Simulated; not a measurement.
# Geometry relaxation of Ga₂SbAs (part 1 of 2)

System: Ga₂SbAs (4 atoms in the cell).
Method: DFT PBEsol, scalar-relativistic, plane waves, PAW, no spin polarisation.

The structure was made by swapping elements on the sites of another compound; it need not be a known phase. It belongs to a series of runs on one base structure; here: P -> Sb on all its sites, cell and atoms relaxed. Figures and captions count atoms from 1; the log counts them from 0 in places.

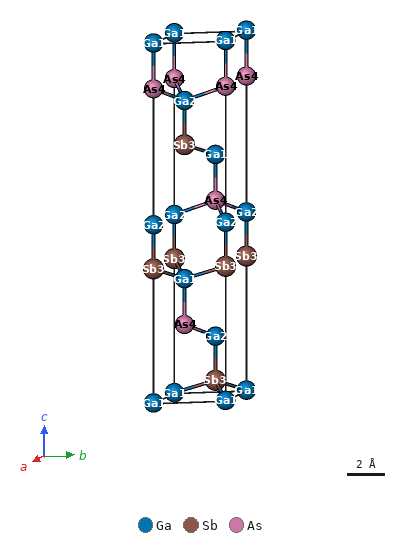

**Figure 1.** The input geometry (ball-and-stick view of the cell 3 times as large as that of the calculation, set on its symmetry axes, seen slightly off an axis; atoms are numbered from 1 in the order of the input). An atom can appear more than once, as a periodic image.

Input:
```yaml
crystal:
  lattice:
    - [2.0486726833, 1.1828017252, 6.6948731166]
    - [-2.0486726833, 1.1828017252, 6.6948731166]
    - [0.0, -2.3656034504, 6.6948731166]
  atoms:
    - { symbol: Ga, position: [0.9975033827, 0.9975033827, 0.9975033827] }
    - { symbol: Ga, position: [0.5025786389, 0.5025786389, 0.5025786389] }
    - { symbol: Sb, position: [0.6251109483, 0.6251109483, 0.6251109483] }
    - { symbol: As, position: [0.1248070201, 0.1248070201, 0.1248070201] }
basis:
  ecutwfc: 420
kpoints:
  mp_grid: { grid: [6, 6, 6] }
hamiltonian:
  xc: pbesol
scf:
  occupations: { method: gaussian, width: 0.1 }
output:
  forces: true
  stress: true
  eigenvalues: true
relax:
  adjacent_minimum: "off"
  f_tol: 0.05
  max_steps: 60
  cell: { stress_tol: 0.5 }
```

Machine: 2 threads of Intel Xeon @ 2.50GHz (Skylake/Cascade Lake), 189 GiB of memory available, shared host.

Run as:
```bash
dft run input.yaml --threads 2 --pin off --max-ram 5120MiB --backend cpu --events-out ev --progress --plain --runs-dir out
```

What the program printed:
```
basis.fft_grid_basis auto: the FFT boxes are laid along the combinations [[1, 0, -1], [0, 1, -1], [0, 0, 1]] of the cell's own vectors, 4.097, 4.097 and 7.101 Å long. The dense box has 30×30×48 points. Along the cell's own vectors, as sized, it would have 48×48×48, 2.56 times as many. Of the 6 symmetry operations that the crystal satisfies within crystal.symmetry.tolerance (time reversal apart; of a slab, those that keep its plane) the dense box along the cell's own vectors carries 6, and the one as laid loses 4 of those. basis.fft_grid_basis: typed keeps the cell's own vectors: state it where this run's energies or levels are differenced outside the engine with another run's, or held beside a run that keeps those vectors.
Engine: dft, x86_64-unknown-linux-gnu
Pseudopotentials: kind: paw
Pseudopotential: Ga, paw, valence charge 13, recommended cutoff 420 eV (normal), Ga.paw
Pseudopotential: Sb, paw, valence charge 15, recommended cutoff 420 eV (normal), Sb.paw
Pseudopotential: As, paw, valence charge 15, recommended cutoff 420 eV (normal), As.paw
Functional definition: PBEsol
  exchange = pbesol_x
  correlation = pbesol_c
Crystal: 4 atoms, lattice volume = 97.337 Å³
Basis set: ecut = 420 eV, 1901 PW (Γ), FFT grids on a1−a3, a2−a3, a3, exchange–correlation on 60×60×96 points (8 copies of the dense FFT grid, shifted against one another)
Bands: 34, of which v1, the nominal top of the filled ones, is band 28 counted from 1 (27 counted from 0)
Symmetry: 6 space group operations
Space group: R3m (ITA 160), of the structure as read, at distance tolerance 4.6e-5 Å
k-points: 32 of 216 (time reversal used)
Non-local potential: Ga, projectors of the file, l = 0: 2, l = 1: 2, l = 2: 3, l = 3: 1
Non-local potential: Sb, projectors of the file, l = 0: 2, l = 1: 2, l = 2: 2, l = 3: 2
Non-local potential: As, projectors of the file, l = 0: 2, l = 1: 2, l = 2: 3, l = 3: 1
PAW form: soft (Blöchl's): semilocal exchange-correlation on the pseudo side does not see the compensation charge
PAW frozen core: Ga, regenerated for the run's functional, and the local potential with it (the file was generated under x = pbe(κ = 0.804, μ = 0.2195149727645171), c = pbe(β = 0.06672455060314922))
PAW frozen core: Sb, regenerated for the run's functional, and the local potential with it (the file was generated under x = pbe(κ = 0.804, μ = 0.2195149727645171), c = pbe(β = 0.06672455060314922))
PAW frozen core: As, regenerated for the run's functional, and the local potential with it (the file was generated under x = pbe(κ = 0.804, μ = 0.2195149727645171), c = pbe(β = 0.06672455060314922))
PAW one-centre angular grid: Ga, 590 points (default); XC on 64 Gauss nodes
PAW one-centre angular grid: Sb, 590 points (default); XC on 64 Gauss nodes
PAW one-centre angular grid: As, 590 points (default); XC on 64 Gauss nodes
Initial density: superposition of atomic densities (neutral atoms: chi_scale 0, normalization atom), corrected by the library's trained network
Initial wavefunctions: pseudopotential atomic-orbital guess
Functional: x = pbesol(κ = 0.804, μ = 0.12345679012345678), c = pbesol(β = 0.046)
SCF iter   1: F=—  HF=-18707.906339 eV  |F-HF|=—  |Δ(HF+E_count)|=         —  Δρ=2.95e-3  dr2=1.29e-2  ethr=1.77e-3  ⟨swp⟩=6.1  Hψ=4513  notcnv=0
preconditioner: auto → Resta (q_TF=auto, 2.488 Å⁻¹)  ε∞=3.5  [insulator: Δε(μ)=0.151 eV  Ē_g=14.373 eV  σ=0.100 eV  W_gap=0.70  n_scr=28 (ndim 8)  ℏωp=22.6 eV  f_vac=0.077  D(μ)=0.09/eV (n_scr^D=0)  ε∞_Penn≈3.5]
SCF iter   2: F=—  HF=-18707.899793 eV  |F-HF|=—  |Δ(HF+E_count)|=   6.55e-3  Δρ=1.58e-3  dr2=3.15e-3  ethr=2.30e-5  ⟨swp⟩=2.3  Hψ=2075  notcnv=0
SCF iter   3: F=—  HF=-18707.899403 eV  |F-HF|=—  |Δ(HF+E_count)|=   3.90e-4  Δρ=4.41e-4  dr2=3.32e-4  ethr=5.62e-6  ⟨swp⟩=2.0  Hψ=1781  notcnv=0
SCF iter   4: F=—  HF=-18707.899439 eV  |F-HF|=—  |Δ(HF+E_count)|=   3.61e-5  Δρ=1.90e-4  dr2=6.11e-5  ethr=5.93e-7  ⟨swp⟩=2.4  Hψ=1472  notcnv=0
SCF iter   5: F=—  HF=-18707.899481 eV  |F-HF|=—  |Δ(HF+E_count)|=   4.26e-5  Δρ=6.58e-5  dr2=4.31e-6  ethr=1.09e-7  ⟨swp⟩=2.0  Hψ=1462  notcnv=0
SCF iter   6: F=—  HF=-18707.899483 eV  |F-HF|=—  |Δ(HF+E_count)|=   1.66e-6  Δρ=3.28e-5  dr2=9.24e-7  ethr=7.69e-9  ⟨swp⟩=2.0  Hψ=1942  notcnv=0
SCF iter   7: F=—  HF=-18707.899483 eV  |F-HF|=—  |Δ(HF+E_count)|=   2.12e-7  Δρ=1.02e-5  dr2=1.06e-7  ethr=1.65e-9  ⟨swp⟩=2.0  Hψ=1462  notcnv=0
SCF iter   8: F=-18707.899483 eV  HF=-18707.899483 eV  |F-HF|=1.35e-9  |Δ(HF+E_count)|=   1.04e-7  Δρ=3.21e-6  dr2=9.30e-9  ethr=1.79e-10  ⟨swp⟩=9.3  Hψ=4760  notcnv=0
SCF 1 converged in 8 iterations: F = -18707.899483 eV  dr2 = 9.30e-9
  greatest PAW one-centre occupation: 0.999 electrons in one spin orbital (limit 2), on the As atom at site 3 (counted from 0), in its partial waves of l = 2
relax step   1: F+E_penalty+E_count = -18707.89948291 eV  Δ(F+E_penalty+E_count) = +0.000e0 eV  max|allowed force component| = 1.997e0 eV/Å  Δτ_max = 0.0000 Å  P = +4.375 GPa  Ω = 97.337 Å³  (8 SCF iters, dr2 threshold 1.00e-7 eV, accepted)
Crystal: 4 atoms, lattice volume = 102.748 Å³
Basis set: ecut = 420 eV, 1967 PW (Γ), FFT grids on a1−a3, a2−a3, a3, exchange–correlation on 60×60×96 points (8 copies of the dense FFT grid, shifted against one another)
Initial density: handed on by an earlier stage of this run
Initial wavefunctions: those handed on with the density
iter 1 solved again at ethr=3.50e-4 eV; its pass at ethr=3.10e-3 eV (dr2=1.96e-1 eV) is discarded
SCF iter   1: F=—  HF=-18708.252029 eV  |F-HF|=—  |Δ(HF+E_count)|=         —  Δρ=1.54e-2  dr2=1.99e-1  ethr=3.50e-4  ⟨swp⟩=1.0  Hψ=5571  notcnv=0
preconditioner: auto → Kerker (q_TF=auto, 2.466 Å⁻¹)  [metal: Δε(μ)=0.066 eV  Ē_g=14.230 eV  σ=0.100 eV  W_gap=0.33  n_scr=28 (ndim 8)  ℏωp=22.0 eV  f_vac=0.085  D(μ)=0.44/eV (n_scr^D=0)]
SCF iter   2: F=—  HF=-18708.227600 eV  |F-HF|=—  |Δ(HF+E_count)|=   2.44e-2  Δρ=8.01e-3  dr2=9.04e-2  ethr=3.50e-4  ⟨swp⟩=2.1  Hψ=1266  notcnv=0
preconditioner: auto → LDOS  [metal: Δε(μ)=0.058 eV  Ē_g=14.163 eV  σ=0.100 eV  W_gap=0.32  n_scr=28 (ndim 8)  ℏωp=22.0 eV  f_vac=0.082  D(μ)=0.50/eV (n_scr^D=2)  β→1.0]
SCF iter   3: F=—  HF=-18708.228558 eV  |F-HF|=—  |Δ(HF+E_count)|=   9.57e-4  Δρ=4.62e-3  dr2=3.12e-2  ethr=1.62e-4  ⟨swp⟩=2.8  Hψ=2003  notcnv=0  defer=2
SCF iter   4: F=—  HF=-18708.209832 eV  |F-HF|=—  |Δ(HF+E_count)|=   1.87e-2  Δρ=9.80e-4  dr2=2.05e-3  ethr=5.57e-5  ⟨swp⟩=2.0  Hψ=2024  notcnv=0  defer=38
SCF iter   5: F=—  HF=-18708.209280 eV  |F-HF|=—  |Δ(HF+E_count)|=   5.52e-4  Δρ=2.48e-4  dr2=9.44e-5  ethr=3.65e-6  ⟨swp⟩=2.0  Hψ=1628  notcnv=0  defer=38
SCF iter   6: F=—  HF=-18708.209278 eV  |F-HF|=—  |Δ(HF+E_count)|=   1.20e-6  Δρ=7.71e-5  dr2=1.26e-5  ethr=1.69e-7  ⟨swp⟩=2.0  Hψ=1950  notcnv=0  defer=38
SCF iter   7: F=—  HF=-18708.209276 eV  |F-HF|=—  |Δ(HF+E_count)|=   2.33e-6  Δρ=2.32e-5  dr2=4.74e-7  ethr=2.25e-8  ⟨swp⟩=2.0  Hψ=1940  notcnv=0  defer=38
SCF iter   8: F=-18708.209276 eV  HF=-18708.209276 eV  |F-HF|=2.95e-8  |Δ(HF+E_count)|=   2.63e-8  Δρ=6.95e-6  dr2=3.26e-8  ethr=7.14e-10  ⟨swp⟩=9.6  Hψ=5510  notcnv=0
SCF 2 converged in 8 iterations: F = -18708.209276 eV  dr2 = 3.26e-8
relax step   2: F+E_penalty+E_count = -18708.20927601 eV  Δ(F+E_penalty+E_count) = -3.098e-1 eV  max|allowed force component| = 2.793e-1 eV/Å  Δτ_max = 0.1972 Å  P = -0.215 GPa  Ω = 102.748 Å³  energy of the carried Pulay correction = -1.131e-3 eV  (8 SCF iters, dr2 threshold 4.00e-7 eV, accepted)
Crystal: 4 atoms, lattice volume = 102.716 Å³
Basis set: ecut = 420 eV, 1973 PW (Γ), FFT grids on a1−a3, a2−a3, a3, exchange–correlation on 60×60×96 points (8 copies of the dense FFT grid, shifted against one another)
iter 1 solved again at ethr=6.70e-6 eV; its pass at ethr=3.10e-3 eV (dr2=3.75e-3 eV) is discarded
SCF iter   1: F=—  HF=-18708.224878 eV  |F-HF|=—  |Δ(HF+E_count)|=         —  Δρ=2.47e-3  dr2=3.76e-3  ethr=6.70e-6  ⟨swp⟩=2.0  Hψ=5742  notcnv=0
preconditioner: auto → Kerker (q_TF=auto, 2.466 Å⁻¹)  [metal: Δε(μ)=0.075 eV  Ē_g=14.145 eV  σ=0.100 eV  W_gap=0.40  n_scr=28 (ndim 8)  ℏωp=22.0 eV  f_vac=0.073  D(μ)=0.46/eV (n_scr^D=0)]
SCF iter   2: F=—  HF=-18708.224282 eV  |F-HF|=—  |Δ(HF+E_count)|=   5.96e-4  Δρ=1.33e-3  dr2=1.60e-3  ethr=6.70e-6  ⟨swp⟩=1.0  Hψ=1088  notcnv=0
SCF iter   3: F=—  HF=-18708.223977 eV  |F-HF|=—  |Δ(HF+E_count)|=   3.05e-4  Δρ=2.49e-4  dr2=1.87e-4  ethr=2.85e-6  ⟨swp⟩=2.0  Hψ=1660  notcnv=0
SCF iter   4: F=—  HF=-18708.223970 eV  |F-HF|=—  |Δ(HF+E_count)|=   6.82e-6  Δρ=1.72e-4  dr2=6.85e-5  ethr=3.34e-7  ⟨swp⟩=2.0  Hψ=1965  notcnv=0
SCF iter   5: F=—  HF=-18708.223938 eV  |F-HF|=—  |Δ(HF+E_count)|=   3.20e-5  Δρ=7.61e-5  dr2=2.17e-5  ethr=1.22e-7  ⟨swp⟩=2.2  Hψ=1974  notcnv=0
SCF iter   6: F=—  HF=-18708.223938 eV  |F-HF|=—  |Δ(HF+E_count)|=   8.00e-8  Δρ=3.66e-5  dr2=2.25e-6  ethr=3.88e-8  ⟨swp⟩=2.1  Hψ=1645  notcnv=0
SCF iter   7: F=—  HF=-18708.223937 eV  |F-HF|=—  |Δ(HF+E_count)|=   6.15e-7  Δρ=1.91e-5  dr2=6.08e-7  ethr=4.01e-9  ⟨swp⟩=2.0  Hψ=1983  notcnv=0
SCF iter   8: F=-18708.223937 eV  HF=-18708.223937 eV  |F-HF|=6.69e-8  |Δ(HF+E_count)|=   4.40e-8  Δρ=7.94e-6  dr2=1.33e-7  ethr=7.14e-10  ⟨swp⟩=5.9  Hψ=4766  notcnv=0
SCF 3 converged in 8 iterations: F = -18708.223937 eV  dr2 = 1.33e-7
relax step   3: F+E_penalty+E_count = -18708.22393719 eV  Δ(F+E_penalty+E_count) = -1.466e-2 eV  max|allowed force component| = 1.072e-1 eV/Å  Δτ_max = 0.0332 Å  P = -0.167 GPa  Ω = 102.716 Å³  energy of the carried Pulay correction = -1.125e-3 eV  (8 SCF iters, dr2 threshold 4.00e-7 eV, accepted)
Crystal: 4 atoms, lattice volume = 102.467 Å³
iter 1 solved again at ethr=8.64e-7 eV; its pass at ethr=3.10e-3 eV (dr2=4.84e-4 eV) is discarded
SCF iter   1: F=—  HF=-18708.225207 eV  |F-HF|=—  |Δ(HF+E_count)|=         —  Δρ=9.38e-4  dr2=5.24e-4  ethr=8.64e-7  ⟨swp⟩=2.0  Hψ=5181  notcnv=0
preconditioner: auto → Kerker (q_TF=auto, 2.467 Å⁻¹)  [metal: Δε(μ)=0.073 eV  Ē_g=14.157 eV  σ=0.100 eV  W_gap=0.36  n_scr=28 (ndim 8)  ℏωp=22.0 eV  f_vac=0.073  D(μ)=0.37/eV (n_scr^D=0)]
SCF iter   2: F=—  HF=-18708.225116 eV  |F-HF|=—  |Δ(HF+E_count)|=   9.04e-5  Δρ=5.02e-4  dr2=2.12e-4  ethr=8.64e-7  ⟨swp⟩=1.0  Hψ=1088  notcnv=0
SCF iter   3: F=—  HF=-18708.225071 eV  |F-HF|=—  |Δ(HF+E_count)|=   4.54e-5  Δρ=8.76e-5  dr2=2.36e-5  ethr=3.79e-7  ⟨swp⟩=2.0  Hψ=1650  notcnv=0
SCF iter   4: F=—  HF=-18708.225070 eV  |F-HF|=—  |Δ(HF+E_count)|=   9.40e-7  Δρ=6.86e-5  dr2=7.58e-6  ethr=4.22e-8  ⟨swp⟩=2.0  Hψ=1666  notcnv=0
SCF iter   5: F=—  HF=-18708.225066 eV  |F-HF|=—  |Δ(HF+E_count)|=   4.32e-6  Δρ=2.29e-5  dr2=2.44e-6  ethr=1.35e-8  ⟨swp⟩=2.0  Hψ=1598  notcnv=0
SCF iter   6: F=-18708.225065 eV  HF=-18708.225066 eV  |F-HF|=1.37e-7  |Δ(HF+E_count)|=   2.11e-8  Δρ=9.61e-6  dr2=2.56e-7  ethr=7.14e-10  ⟨swp⟩=3.5  Hψ=4402  notcnv=0
SCF 4 converged in 6 iterations: F = -18708.225065 eV  dr2 = 2.56e-7
relax step   4: F+E_penalty+E_count = -18708.22506541 eV  Δ(F+E_penalty+E_count) = -1.128e-3 eV  max|allowed force component| = 8.693e-3 eV/Å  Δτ_max = 0.0142 Å  P = -0.016 GPa  Ω = 102.467 Å³  energy of the carried Pulay correction = -1.074e-3 eV  (6 SCF iters, dr2 threshold 4.00e-7 eV, accepted)
Basis set: ecut = 420 eV, 1973 PW (Γ), FFT grids on a1−a3, a2−a3, a3, exchange–correlation on 60×60×100 points (8 copies of the dense FFT grid, shifted against one another)
Initial wavefunctions: pseudopotential atomic-orbital guess (no wavefunctions were taken with the density)
iter 1 solved again at ethr=5.72e-7 eV; its pass at ethr=3.10e-3 eV (dr2=3.20e-4 eV) is discarded
SCF iter   1: F=—  HF=-18708.223605 eV  |F-HF|=—  |Δ(HF+E_count)|=         —  Δρ=5.05e-4  dr2=6.85e-6  ethr=5.72e-7  ⟨swp⟩=3.0  Hψ=6850  notcnv=0
preconditioner: auto → Kerker (q_TF=auto, 2.467 Å⁻¹)  [metal: Δε(μ)=0.077 eV  Ē_g=14.159 eV  σ=0.100 eV  W_gap=0.38  n_scr=28 (ndim 8)  ℏωp=22.0 eV  f_vac=0.074  D(μ)=0.36/eV (n_scr^D=0)]
SCF iter   2: F=—  HF=-18708.225518 eV  |F-HF|=—  |Δ(HF+E_count)|=   1.91e-3  Δρ=2.58e-4  dr2=2.31e-6  ethr=1.22e-8  ⟨swp⟩=2.0  Hψ=1800  notcnv=0
SCF iter   3: F=—  HF=-18708.226106 eV  |F-HF|=—  |Δ(HF+E_count)|=   5.88e-4  Δρ=5.50e-5  dr2=2.04e-7  ethr=4.12e-9  ⟨swp⟩=2.0  Hψ=1654  notcnv=0
SCF iter   4: F=—  HF=-18708.226133 eV  |F-HF|=—  |Δ(HF+E_count)|=   2.69e-5  Δρ=5.92e-6  dr2=9.07e-8  ethr=3.64e-10  ⟨swp⟩=2.0  Hψ=1610  notcnv=0
SCF iter   5: F=—  HF=-18708.226133 eV  |F-HF|=—  |Δ(HF+E_count)|=   1.15e-8  Δρ=2.95e-6  dr2=4.26e-8  ethr=1.62e-10  ⟨swp⟩=2.1  Hψ=1988  notcnv=0
SCF iter   6: F=—  HF=-18708.226133 eV  |F-HF|=—  |Δ(HF+E_count)|=   4.98e-9  Δρ=1.83e-6  dr2=1.22e-8  ethr=7.61e-11  ⟨swp⟩=2.0  Hψ=1973  notcnv=0
SCF iter   7: F=-18708.226133 eV  HF=-18708.226133 eV  |F-HF|=9.09e-11  |Δ(HF+E_count)|=   9.29e-9  Δρ=7.15e-7  dr2=7.15e-10  ethr=7.14e-12  ⟨swp⟩=4.9  Hψ=4009  notcnv=0
SCF 5 converged in 7 iterations: F = -18708.226133 eV  dr2 = 7.15e-10
relax step   5: F+E_penalty+E_count = -18708.22613291 eV  Δ(F+E_penalty+E_count) = -1.067e-3 eV  max|allowed force component| = 8.776e-3 eV/Å  Δτ_max = 0.0000 Å  P = -0.018 GPa  Ω = 102.467 Å³  stress off target by 1.43e-1 GPa  SCF on the basis re-selected at this cell (its energy is not comparable with the rows above)  (7 SCF iters)
```
